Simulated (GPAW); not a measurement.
# I K-edge XANES of AgI (F-43m), part 3 of 3

Aim: the dependence of the I K near-edge features of AgI (F-43m) on volume.

GPAW 26.7.0; X-ray absorption from dipole matrix elements to empty bands, plane-wave PAW revPBE.

So far. Step 4 (Spectrum with FCH, I atom 1): The energy difference (zero at 33274 eV) isn't read as a photon energy: for so heavy an absorber the terms left out (the hole's spin, the functional's error) amount to tens of eV or more. Step 6 (Spectrum with FCH, I atom 1): The scaled spectrum changes by 2 % r.m.s. The highest intensity below 24 eV stays at 23.8 eV.

The database entry behind the starting cell differs from later determinations by our own check (about 0.3 % short), so it need not match the best structure at ambient conditions.

### Step 8. Spectrum with FCH, I atom 1

Shorter bonds are expected to push antibonding states and scattering resonances up, and longer ones down; the cell is scaled to test that.

Changed against the first core-hole run: volume scale from 1 to 0.94.

Contents of xas.py:

```python
import numpy as np
from ase import Atoms
from ase.parallel import parprint, paropen
from gpaw import GPAW, PW, FermiDirac, Mixer, MixerDif, setup_paths
from gpaw.test import gen
setup_paths.insert(0, '.')
gen('I', name='fch1s', xcname='revPBE', corehole=(1, 0, 1), write_xml=True)
from gpaw.mpi import world
world.barrier()

atoms = Atoms('I4Ag4',
    cell=[[0, 0, 6.34086088],
     [6.34086088, 0, 0],
     [0, 6.34086088, 0]],
    scaled_positions=[[0.75, 0.75, 0.75],
     [0.75, 0.25, 0.25],
     [0.25, 0.25, 0.75],
     [0.25, 0.75, 0.25],
     [0, 0, 0],
     [0, 0.5, 0.5],
     [0.5, 0.5, 0],
     [0.5, 0, 0.5]],
    pbc=True)
atoms.calc = calc = GPAW(legacy_gpaw=True, mode=PW(430), xc='revPBE', setups={0: 'fch1s'},
    kpts={'size': (3, 3, 3), 'gamma': True}, occupations=FermiDirac(0.02),
    charge=0, mixer=Mixer(0.1, 5, 50), maxiter=150,
    convergence={'density': 0.0001}, txt='scf.txt')
energy = atoms.get_potential_energy() + calc.get_reference_energy()
ef = calc.get_fermi_level()
out = dict(energy=energy, fermi=ef, forces=atoms.get_forces().tolist())
parprint(f'all-electron energy {energy:.4f} eV, Fermi level {ef:.4f} eV')
ev = np.array([[calc.get_eigenvalues(k, s) for k in range(len(calc.get_ibz_k_points()))] for s in range(calc.get_number_of_spins())])
out['homo'], out['lumo'], out['counts'] = ev[ev < ef].max(), ev[ev > ef].min(), sorted(set((ev < ef).sum((0, 2)).tolist()))
out['filled'] = (ev[:, 0] < ef).sum(1).tolist()

from ase.units import Ha
from gpaw.xas import dipole_matrix_elements
nb = int(calc.get_number_of_electrons() / 2) + 154
top, nb = nb, nb + 8 + nb // 12
nscf = calc.fixed_density(kpts={'size': (3, 3, 3), 'gamma': True}, nbands=nb,
    convergence={'bands': top, 'eigenstates': 1e-5}, maxiter=60, txt='nscf.txt')
cell = atoms.cell.array
ops = [cell.T @ U.T @ np.linalg.inv(cell.T) for U in nscf.wfs.kd.symmetry.op_scc]
filled = [48]  # bands filled in the ground state, by spin
E = np.arange(-6, 34, 0.1)
fwhm = np.interp(E, [4, 25], [10.6, 10.6])
Y, X, zero, highest = 0, 0, 1e9, 1e9
for spin in range(nscf.get_number_of_spins()):
    wfs = nscf.wfs
    A = dipole_matrix_elements(wfs.setups[0])
    eps = np.zeros((wfs.kd.nibzkpts, nb))
    d = np.zeros((3, A.shape[1], wfs.kd.nibzkpts, nb), complex)
    for kpt in wfs.kpt_u:
        if kpt.s == spin and 0 in kpt.P_ani:
            eps[kpt.k] = kpt.eps_n * Ha
            d[:, :, kpt.k] = (kpt.weight * wfs.nspins / 2) ** 0.5 * np.inner(A, kpt.P_ani[0])
    world.sum(eps)
    world.sum(d)
    T = np.einsum('amkn,bmkn->abkn', d, d.conj()).real
    T = sum(np.einsum('ai,ijkn,bj->abkn', R, T, R) for R in ops) / len(ops)
    empty = np.ones_like(eps, bool) & (np.arange(nb) >= filled[spin])
    zero, highest = min(zero, eps[empty].min()), min(highest, eps[:, top - 1].min())
    lines = [(eps, T, empty)] if spin == 0 else lines + [(eps, T, empty)]
for eps, T, empty in lines:
    f = np.einsum('aakn->akn', T).reshape(3, -1)
    x = eps.ravel() - zero
    w = np.interp(x, E, fwhm) / 2.35482
    g = np.exp(-0.5 * ((E[:, None] - x) / w) ** 2) / (w * (2 * np.pi) ** 0.5)
    Y = Y + (f * empty.ravel()) @ g.T
    X = X + (f * ~empty.ravel()) @ g.T
out.update(E=E.round(2).tolist(), xas=Y.tolist(), xes=X.tolist(), zero=zero, valid=highest - zero, nk=len(eps), nb=nb)
for i in range(0, len(E), 10):
    parprint(f'{E[i]:7.2f}', *(f'{v:10.3e}' for v in Y[:, i]))
import json
with paropen('out.json', 'w') as f:
    json.dump(out, f)
```

Run with:

```
$ OMP_NUM_THREADS=1 mpirun -n 2 gpaw python xas.py
```

Numbers of over 12 decimals in the logs are rounded to 6 here.

The log of the run:

```text
Input parameters:
  convergence: {density: 0.0001}
  kpts: {gamma: True,
         size: (3, 3, 3)}
  maxiter: 150
  mixer: {backend: pulay,
          beta: 0.1,
          method: separate,
          nmaxold: 5,
          weight: 50}
  mode: {ecut: 430.0,
         name: pw}
  occupations: {fixmagmom: False,
                name: fermi-dirac,
                width: 0.02}
  setups: {0: fch1s}
  xc: revPBE

Initialize ...

[...]
*p    :     0.375457
*d    :     0.000000
--------------------------------

Diagonalizing with gridspacing h=0.050

state   all-electron     PAW
-------------------------------
5s:      -1.053983    -1.054458
5p:      -0.624543    -0.624973
*d:                   -0.155465
*f:                   -0.023623
-------------------------------
all-electron energy -1319353.0350 eV, Fermi level 4.7643 eV
[...]
32.00  1.141e-08  1.141e-08  1.141e-08
  33.00  1.129e-08  1.129e-08  1.129e-08
[key lines of the parts left out:]
Converged after 15 iterations.
Dipole moment: (0.428269, 0.428269, 0.428269) |e|*Ang
Free energy:    -29.359251
Fermi level: 4.76432
```

Elapsed: 95 s, on 2 MPI ranks of Arm Neoverse V2, shared host; peak memory 0.39 GiB.

```
E (eV)  first run  this run
  -2.0       0.32      0.32
  -1.0       0.41      0.41
   0.0       0.51      0.52
   1.0       0.62      0.63
   2.0       0.72      0.73
   3.0       0.82      0.83
   4.0       0.90      0.91
   5.0       0.96      0.98
   6.0       1.01      1.02
   7.0       1.04      1.05
   8.0       1.05      1.06
   9.0       1.06      1.07
  10.0       1.07      1.07
  11.0       1.07      1.07
  12.0       1.08      1.07
  13.0       1.08      1.07
  14.0       1.09      1.08
  15.0       1.10      1.08
  16.0       1.11      1.09
  17.0       1.11      1.10
  18.0       1.12      1.11
  19.0       1.13      1.12
  20.0       1.14      1.12
  21.0       1.15      1.13
  22.0       1.15      1.14
  23.0       1.16      1.14
  24.0       1.17      1.15
  25.0       1.18      1.16
  26.0       1.18      1.16
  27.0       1.19      1.17
  28.0       1.20      1.18
  29.0       1.20      1.18
  30.0       1.20      1.18
  31.0       1.20      1.18
  32.0       1.19      1.17
```

The scaled spectrum changes by 1 % r.m.s. The highest intensity below 24 eV stays at 23.8 eV.

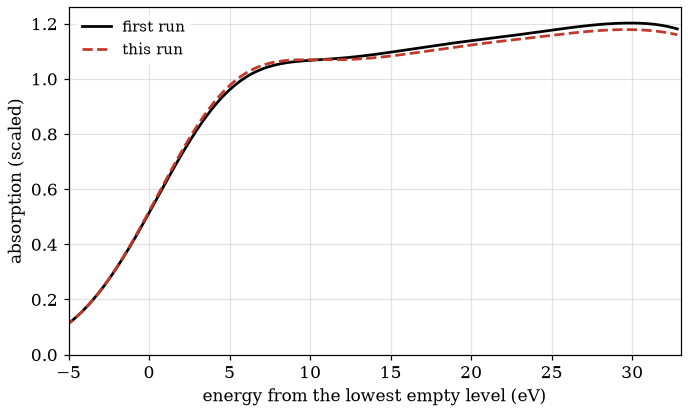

The effect of the change (volume scale from 1 to 0.94).

The photon energy of the zero moves by +0.20 eV.

### Step 9. Supercell without a hole, the energy reference

The cell changes for the next run, so it gets a reference energy of its own.

The cell differs from the one that the last finished run ended in (a 6.341 → 6.408 Å, b 6.341 → 6.408 Å, c 6.341 → 6.408 Å).

Contents of scf.py:

```python
import numpy as np
from ase import Atoms
from ase.parallel import parprint, paropen
from gpaw import GPAW, PW, FermiDirac, Mixer, MixerDif, setup_paths
from gpaw.test import gen
setup_paths.insert(0, '.')
gen('I', name='nch1s', xcname='revPBE', corehole=(1, 0, 0), write_xml=True)
from gpaw.mpi import world
world.barrier()

atoms = Atoms('I4Ag4',
    cell=[[0, 0, 6.40761169],
     [6.40761169, 0, 0],
     [0, 6.40761169, 0]],
    scaled_positions=[[0.75, 0.75, 0.75],
     [0.75, 0.25, 0.25],
     [0.25, 0.25, 0.75],
     [0.25, 0.75, 0.25],
     [0, 0, 0],
     [0, 0.5, 0.5],
     [0.5, 0.5, 0],
     [0.5, 0, 0.5]],
    pbc=True)
atoms.calc = calc = GPAW(legacy_gpaw=True, mode=PW(430), xc='revPBE', setups={0: 'nch1s'},
    kpts={'size': (3, 3, 3), 'gamma': True}, occupations=FermiDirac(0.02),
    charge=0, mixer=Mixer(0.1, 5, 50), maxiter=150,
    convergence={'density': 0.0001}, txt='scf.txt')
energy = atoms.get_potential_energy() + calc.get_reference_energy()
ef = calc.get_fermi_level()
out = dict(energy=energy, fermi=ef, forces=atoms.get_forces().tolist())
parprint(f'all-electron energy {energy:.4f} eV, Fermi level {ef:.4f} eV')
ev = np.array([[calc.get_eigenvalues(k, s) for k in range(len(calc.get_ibz_k_points()))] for s in range(calc.get_number_of_spins())])
out['homo'], out['lumo'], out['counts'] = ev[ev < ef].max(), ev[ev > ef].min(), sorted(set((ev < ef).sum((0, 2)).tolist()))
out['filled'] = (ev[:, 0] < ef).sum(1).tolist()
import json
with paropen('out.json', 'w') as f:
    json.dump(out, f)
```

Run with:

```
$ OMP_NUM_THREADS=1 mpirun -n 2 gpaw python scf.py
```

The log of the run:

```text
Input parameters:
  convergence: {density: 0.0001}
  kpts: {gamma: True,
         size: (3, 3, 3)}
  maxiter: 150
  mixer: {backend: pulay,
          beta: 0.1,
          method: separate,
          nmaxold: 5,
          weight: 50}
  mode: {ecut: 430.0,
         name: pw}
  occupations: {fixmagmom: False,
                name: fermi-dirac,
                width: 0.02}
  setups: {0: nch1s}
  xc: revPBE

Initialize ...

[...]
5s(2) :    -0.636574     1.300942
*s    :     0.363426
5p(5) :    -0.258981     1.051400
*p    :     0.741019
*d    :     0.000000
--------------------------------

Diagonalizing with gridspacing h=0.050

state   all-electron     PAW
-------------------------------
5s:      -0.636574    -0.636963
5p:      -0.258981    -0.259287
*d:                    0.032953
*f:                    0.070574
-------------------------------
all-electron energy -1352622.4858 eV, Fermi level 4.3767 eV
[key lines of the parts left out:]
Converged after 13 iterations.
Dipole moment: (-0.000063, -0.000063, -0.000063) |e|*Ang
Free energy:    -16.591262
Fermi level: 4.37670
```

Elapsed: 18 s, on 2 MPI ranks; peak memory 0.26 GiB; 36 s of CPU time.

Reference energy: -1352622.486 eV with the cores included.

### Step 10. Spectrum with FCH, I atom 1

Shorter bonds are expected to push antibonding states and scattering resonances up, and longer ones down; the cell is scaled to test that.

Changed against the first core-hole run: volume scale from 1 to 0.97.

Changes to xas.py since step 8:

```diff
@@ -11,5 +11,5 @@
 atoms = Atoms('I4Ag4',
-    cell=[[0, 0, 6.34086088],
-     [6.34086088, 0, 0],
-     [0, 6.34086088, 0]],
+    cell=[[0, 0, 6.40761169],
+     [6.40761169, 0, 0],
+     [0, 6.40761169, 0]],
     scaled_positions=[[0.75, 0.75, 0.75],
@@ -37,3 +37,3 @@
 from gpaw.xas import dipole_matrix_elements
-nb = int(calc.get_number_of_electrons() / 2) + 154
+nb = int(calc.get_number_of_electrons() / 2) + 159
 top, nb = nb, nb + 8 + nb // 12
```

Run with:

```
$ OMP_NUM_THREADS=1 mpirun -n 2 gpaw python xas.py
```

The log of the run:

```text
Input parameters:
  convergence: {density: 0.0001}
  kpts: {gamma: True,
         size: (3, 3, 3)}
  maxiter: 150
  mixer: {backend: pulay,
          beta: 0.1,
          method: separate,
          nmaxold: 5,
          weight: 50}
  mode: {ecut: 430.0,
         name: pw}
  occupations: {fixmagmom: False,
                name: fermi-dirac,
                width: 0.02}
  setups: {0: fch1s}
  xc: revPBE

Initialize ...

[...]
*p    :     0.375457
*d    :     0.000000
--------------------------------

Diagonalizing with gridspacing h=0.050

state   all-electron     PAW
-------------------------------
5s:      -1.053983    -1.054458
5p:      -0.624543    -0.624973
*d:                   -0.155465
*f:                   -0.023623
-------------------------------
all-electron energy -1319353.0805 eV, Fermi level 4.4078 eV
[...]
32.00  1.147e-08  1.147e-08  1.147e-08
  33.00  1.135e-08  1.135e-08  1.135e-08
[key lines of the parts left out:]
Converged after 16 iterations.
Dipole moment: (0.441871, 0.441871, 0.441871) |e|*Ang
Free energy:    -29.404738
Fermi level: 4.40784
```

Run time: 96 s. Hardware: 2 MPI ranks; peak memory 0.4 GiB.

```
E (eV)  first run  this run
  -2.0       0.32      0.32
  -1.0       0.41      0.41
   0.0       0.51      0.52
   1.0       0.62      0.62
   2.0       0.72      0.73
   3.0       0.82      0.82
   4.0       0.90      0.91
   5.0       0.96      0.97
   6.0       1.01      1.01
   7.0       1.04      1.04
   8.0       1.05      1.06
   9.0       1.06      1.07
  10.0       1.07      1.07
  11.0       1.07      1.07
  12.0       1.08      1.07
  13.0       1.08      1.08
  14.0       1.09      1.08
  15.0       1.10      1.09
  16.0       1.11      1.10
  17.0       1.11      1.11
  18.0       1.12      1.12
  19.0       1.13      1.12
  20.0       1.14      1.13
  21.0       1.15      1.14
  22.0       1.15      1.15
  23.0       1.16      1.15
  24.0       1.17      1.16
  25.0       1.18      1.17
  26.0       1.18      1.17
  27.0       1.19      1.18
  28.0       1.20      1.19
  29.0       1.20      1.19
  30.0       1.20      1.19
  31.0       1.20      1.19
  32.0       1.19      1.18
```

Against the first run the r.m.s. difference is 1 %. The highest intensity below 24 eV stays at 23.8 eV.

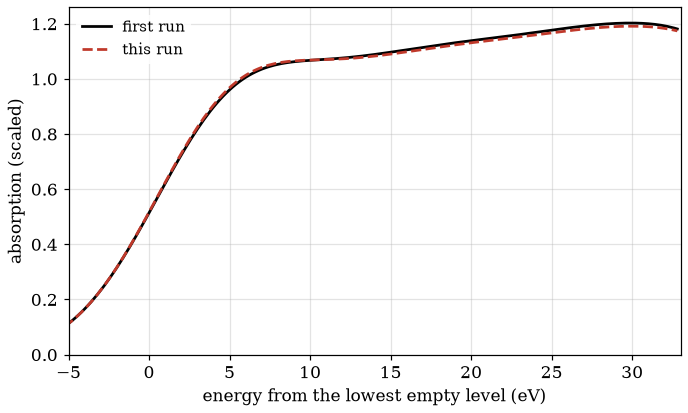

The effect of the change (volume scale from 1 to 0.97).

The photon energy of the zero moves by +0.10 eV.

### Step 11. The volumes side by side

```
volume  nearest distance (Å)  shift of the zero (eV)
  0.91                 2.716                   +0.31
  0.94                 2.746                   +0.20
  0.97                 2.775                   +0.10
     1                 2.803                   +0.00
```

The curves, each shifted by its zero's change so that they share one photon-energy axis, counted from the zero at V × 1:

```
E (eV)  V × 0.91  V × 0.94  V × 0.97  V × 1
  -2.0      0.29      0.30      0.31   0.32
  -1.0      0.38      0.39      0.40   0.41
   0.0      0.49      0.50      0.51   0.51
   1.0      0.60      0.61      0.61   0.62
   2.0      0.71      0.71      0.72   0.72
   3.0      0.81      0.81      0.82   0.82
   4.0      0.90      0.90      0.90   0.90
   5.0      0.97      0.96      0.96   0.96
   6.0      1.02      1.01      1.01   1.01
   7.0      1.05      1.04      1.04   1.04
   8.0      1.07      1.06      1.06   1.05
   9.0      1.07      1.07      1.06   1.06
  10.0      1.07      1.07      1.07   1.07
  11.0      1.07      1.07      1.07   1.07
  12.0      1.07      1.07      1.07   1.08
  13.0      1.07      1.07      1.08   1.08
  14.0      1.07      1.08      1.08   1.09
  15.0      1.07      1.08      1.09   1.10
  16.0      1.08      1.09      1.10   1.11
  17.0      1.09      1.10      1.11   1.11
  18.0      1.10      1.11      1.11   1.12
  19.0      1.10      1.11      1.12   1.13
  20.0      1.11      1.12      1.13   1.14
  21.0      1.12      1.13      1.14   1.15
  22.0      1.13      1.14      1.14   1.15
  23.0      1.13      1.14      1.15   1.16
  24.0      1.14      1.15      1.16   1.17
  25.0      1.15      1.16      1.17   1.18
  26.0      1.15      1.16      1.17   1.18
  27.0      1.16      1.17      1.18   1.19
  28.0      1.16      1.17      1.19   1.20
  29.0      1.17      1.18      1.19   1.20
  30.0      1.17      1.18      1.19   1.20
  31.0      1.16      1.18      1.19   1.20
  32.0      1.16      1.17      1.18   1.19
```

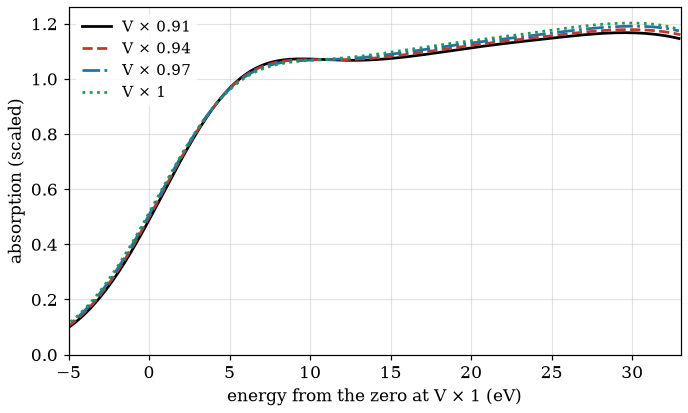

The edge at each volume, on one photon-energy scale.

### Step 12. Summary of results

* absorber and edge: I K, atom 1 of the ground-state input (counted from 1)
* surroundings: 4 Ag at 2.80 Å (tetrahedral, site symmetry -43m)
* highest intensity below 24 eV: 23.8 eV above the zero, height 1.17

What this shows: From V × 0.91 to V × 1 the nearest distance grows by 0.087 Å and the zero moves by -0.31 eV. No maximum can be followed through the series. The I K edge of atom 1, with 4 Ag at 2.80 Å (tetrahedral, site symmetry -43m), has its main maxima at no clear maximum above the zero (Gaussian full width 10.6 eV). The script folds with a Gaussian, whereas the core hole's own line is a Lorentzian, so the onset is too steep and the first peak too high. The structure is a published determination, not relaxed.

[Banner, clock and machine lines of the logs are left out without a mark of their own.]

[Logs are printed without paths, hosts, clocks, repeated set-up lines and the standing remarks that a program may print on its own settings, such as how far it seeks lower states.]

[Hosts, paths, dates, database ids (printed as entryN), source tags and the programs' standing remarks are cut or masked in the printed files.]

[Lists of maxima count a maximum above −3 eV only where it reaches 4 % of the highest in the window and stands out from its surroundings by 2 % of it (1.5 % where it reaches 55 %); shoulders and weaker maxima are passed over, and of the rest the first, up to two pre-edge ones and the few strongest are named.]
